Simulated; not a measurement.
# AlP: single-point calculation

The run: single-point calculation of AlP (2 atoms in the cell). Method and program: DFT PBE+D3(BJ), scalar-relativistic, plane waves, PAW, PAW set soft_1, no spin polarisation.

The structure derives from an entry of the Crystallography Open Database.

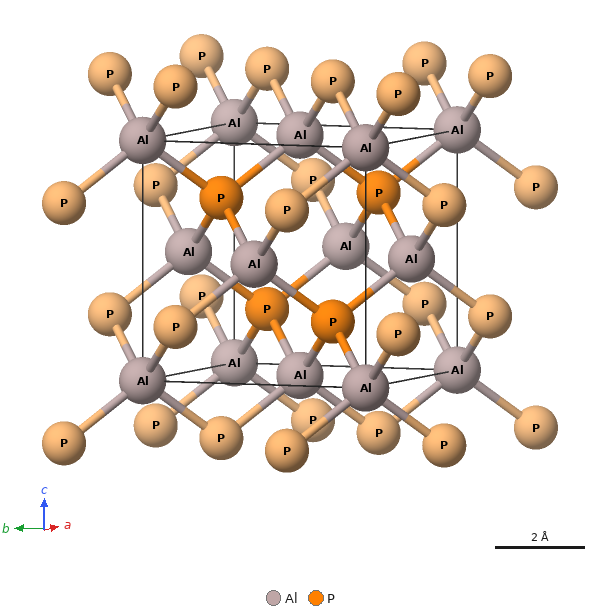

Figure 1. The structure as given in the input (ball-and-stick view of the cell 4 times as large as that of the calculation, set on its symmetry axes, seen at an oblique angle; neighbours outside the cell are drawn fainter). An atom can appear more than once, as a periodic image.

## Input file
```yaml
crystal:
  lattice:
    - [0.0, 2.7255, 2.7255]
    - [2.7255, 0.0, 2.7255]
    - [2.7255, 2.7255, 0.0]
  atoms:
    - { symbol: Al, position: [0.0, 0.0, 0.0] }
    - { symbol: P, position: [0.75, 0.75, 0.75] }
basis:
  ecutwfc: 420
kpoints:
  mp_grid: { grid: [6, 6, 6] }
hamiltonian:
  xc: pbe
  pseudopotentials: { kind: paw, paw: { folder: soft_1 } }
  dispersion: d3bj
scf:
  occupations: { method: gaussian, width: 0.1 }
output:
  forces: true
  stress: true
  eigenvalues: true
```

Command:
```bash
dft run input.yaml --threads 1 --pin off --max-ram 3072MiB --backend cpu --events-out ev --progress --plain --runs-dir out
```

## Output
```
Engine: dft, aarch64-unknown-linux-gnu
Pseudopotentials: kind: paw
Pseudopotential: Al, paw, valence charge 3, recommended cutoff 420 eV (normal), [file]
Pseudopotential: P, paw, valence charge 5, recommended cutoff 420 eV (normal), [file]
Functional definition: PBE
  parameter kappa = 0.804
  parameter beta = 0.06672455060314922
  exchange = pbe_x(kappa = kappa, mu = beta*pi^2/3)
  correlation = pbe_c(beta = beta)
Crystal: 2 atoms, lattice volume = 40.492 Å³
Basis set: ecut = 420 eV, 749 PW (Γ), exchange–correlation on 54×54×54 points (8 copies of the dense FFT grid, shifted against one another)
Bands: 8, of which v1, the nominal top of the filled ones, is band 4 counted from 1 (3 counted from 0)
Symmetry: 24 space group operations
Space group: F-43m (ITA 216), of the structure as read, at distance tolerance 3.4e-5 Å
k-points: 16 of 216 (time reversal used)
Non-local potential: Al, projectors of the file, l = 0: 2, l = 1: 2, l = 2: 1
Non-local potential: P, projectors of the file, l = 0: 2, l = 1: 2, l = 2: 1
PAW form: soft (Blöchl's): semilocal exchange-correlation on the pseudo side does not see the compensation charge
PAW one-centre angular grid: Al, 110 points (default); XC on 64 Gauss nodes
PAW one-centre angular grid: P, 110 points (default); XC on 64 Gauss nodes
Initial density: superposition of atomic densities (chi_scale 0.1, normalization cell, long waves kept (reshape's long-wave potential 0.00 eV rms))
Initial wavefunctions: pseudopotential atomic-orbital guess
Functional: x = pbe(κ = 0.804, μ = 0.2195149727645171), c = pbe(β = 0.06672455060314922)
SCF iter   1: F=—  HF=-1295.328727 eV  |F-HF|=—  |Δ(HF+E_count)|=         —  Δρ=4.51e-2  dr2=1.07e0  ethr=3.10e-3  ⟨swp⟩=6.3  Hψ=1242  notcnv=0
preconditioner: auto → none  [insulator: Δε(μ)=2.145 eV  Ē_g=10.247 eV  σ=0.100 eV  W_gap=1.00  n_scr=8 (ndim 8)  ℏωp=16.5 eV  f_vac=0.000  D(μ)=0.00/eV (n_scr^D=0)  ε∞_Penn≈3.6]
SCF iter   2: F=—  HF=-1295.062482 eV  |F-HF|=—  |Δ(HF+E_count)|=   2.66e-1  Δρ=1.90e-2  dr2=1.03e-1  ethr=3.10e-3  ⟨swp⟩=3.1  Hψ=402  notcnv=0
SCF iter   3: F=—  HF=-1295.047548 eV  |F-HF|=—  |Δ(HF+E_count)|=   1.49e-2  Δρ=6.33e-3  dr2=1.30e-2  ethr=1.29e-3  ⟨swp⟩=1.9  Hψ=176  notcnv=0
SCF iter   4: F=—  HF=-1295.046337 eV  |F-HF|=—  |Δ(HF+E_count)|=   1.21e-3  Δρ=5.01e-4  dr2=8.61e-5  ethr=1.62e-4  ⟨swp⟩=2.0  Hψ=171  notcnv=0
SCF iter   5: F=—  HF=-1295.046400 eV  |F-HF|=—  |Δ(HF+E_count)|=   6.26e-5  Δρ=6.56e-5  dr2=1.22e-6  ethr=1.08e-6  ⟨swp⟩=2.3  Hψ=189  notcnv=0
SCF iter   6: F=-1295.046401 eV  HF=-1295.046401 eV  |F-HF|=5.69e-9  |Δ(HF+E_count)|=   1.03e-6  Δρ=1.30e-5  dr2=4.78e-8  ethr=1.25e-9  ⟨swp⟩=8.1  Hψ=868  notcnv=0
SCF 1 converged in 6 iterations: F = -1295.046401 eV  dr2 = 4.78e-8
  greatest PAW one-centre occupation: 0.773 electrons in one spin orbital (limit 2), on the P atom at site 1 (counted from 0), in its partial waves of l = 0
```

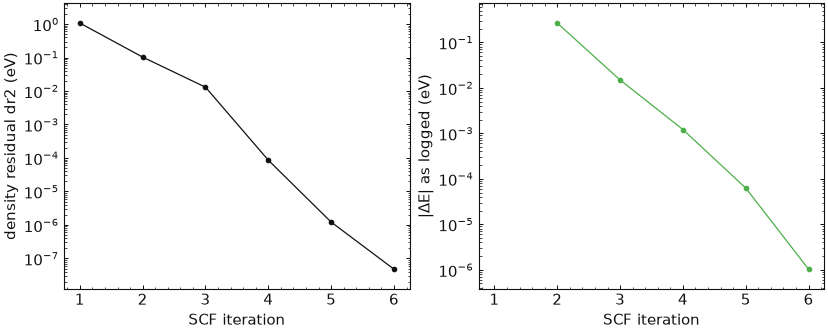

Figure 2. Convergence of the self-consistent field: density residual dr2 and size of the energy change against the SCF iteration. The residual falls at every step.

```
SCF converged after 6 iterations
Free energy (F): -1295.046401 eV
Harris-Foulkes:  -1295.046401 eV  (|F-HF|=5.69e-9)
Internal energy: -1295.046401 eV  (E = F + TS)
E sigma→0 (E₀):  -1295.046401 eV
Fermi energy:    5.869109 eV
--- Per-component energies (eV) ---
  E_band       = 5.072579
  E_kinetic    = 92.439682
  E_local      = -78.064401  (includes V_loc(G=0)·N_el)
  E_nonlocal   = 42.670365
  E_hartree    = 25.023466
  E_xc         = -111.051829
  E_vxc        = -90.723882  (∫ρ·V_xc dr)
  E_paw        = -1027.770158  (= ΣΔE_a)
  E_vpaw       = -11.295437  (= ΣTr[D̂ρ^β])
  E_aug_tail   = -0.000002  (compensation charges beyond the density's cutoff)
  E_ewald      = -237.673915
  E_disp       = -0.619609  (pairwise vdW)
  E_smearing   = -0.000000  (= −TS)
  E_closure    = -0.000000  (closes the sum)
  Σ components = -1295.046401   (vs F -1295.046401, Δ=0.00e0)
--- Forces (eV/Å), atoms counted from 1 ---
  atom   1  Al    -0.00000000     0.00000000     0.00000000
  atom   2  P      0.00000000     0.00000000     0.00000000
  max |Σ_I F_I| component: 1.39e-17 eV/Å
--- Stress (GPa, compression-positive) ---
        0.080250       0.000000      -0.000000
        0.000000       0.080250       0.000000
       -0.000000       0.000000       0.080250
  P = ⅓ Tr σ = 0.0803 GPa (0.803 kbar)
--- Band table (eV; the first three rows and the last of 16) ---
  k-point 0: bands = ["-6.4419", "5.0849", "5.0849", "5.0849", "8.4350", "9.6524", "9.6524", "9.6524"]
  k-point 1: bands = ["-6.1374", "3.2124", "4.8422", "4.8422", "8.7386", "10.0866", "10.0866", "10.7755"]
  k-point 2: bands = ["-5.3435", "0.7377", "4.4706", "4.4706", "8.1595", "10.1307", "10.1307", "13.0455"]
  k-point 15: bands = ["-4.0468", "0.0332", "2.1649", "2.4089", "8.3973", "9.4024", "12.7510", "13.0971"]
```

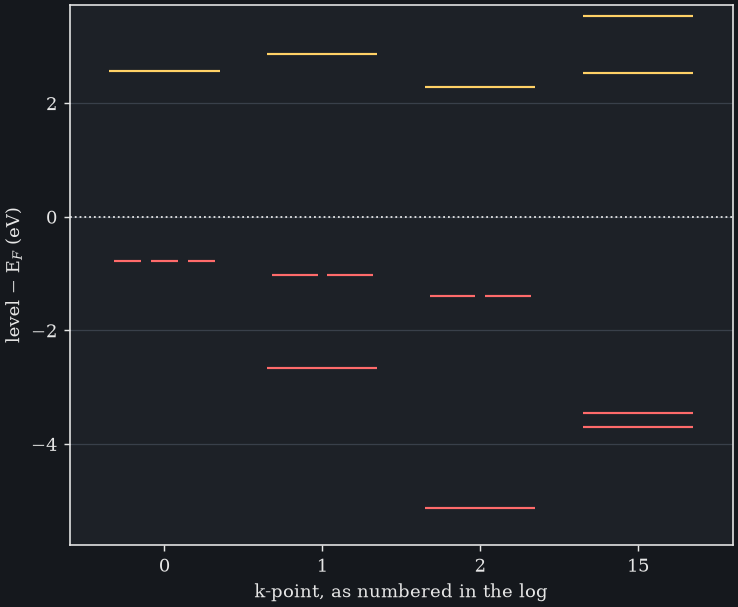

Figure 3. Kohn–Sham levels near the Fermi level (dotted) at the few k-points that the log prints; levels within 0.02 eV of each other stand side by side. Among these points the highest filled and lowest empty levels are 3.07 eV apart; the gap on the full mesh, 1.57 eV, has an edge at a point that isn't printed.

## Summary

```csv
quantity,value
outcome,converged
space group (tolerance 0.01 Å),F-43m (216)
electrons treated,8
free energy,−1295.0464 eV
Fermi energy,5.869 eV
gap on the k-point mesh,1.57 eV
pressure,0.08 GPa
largest force (length of the vector),under 0.001 eV/Å
hardware,"1 thread of Arm Neoverse V1, 24 GiB of memory available, shared host"
wall time,0.86 s
peak memory,0.25 GiB
```
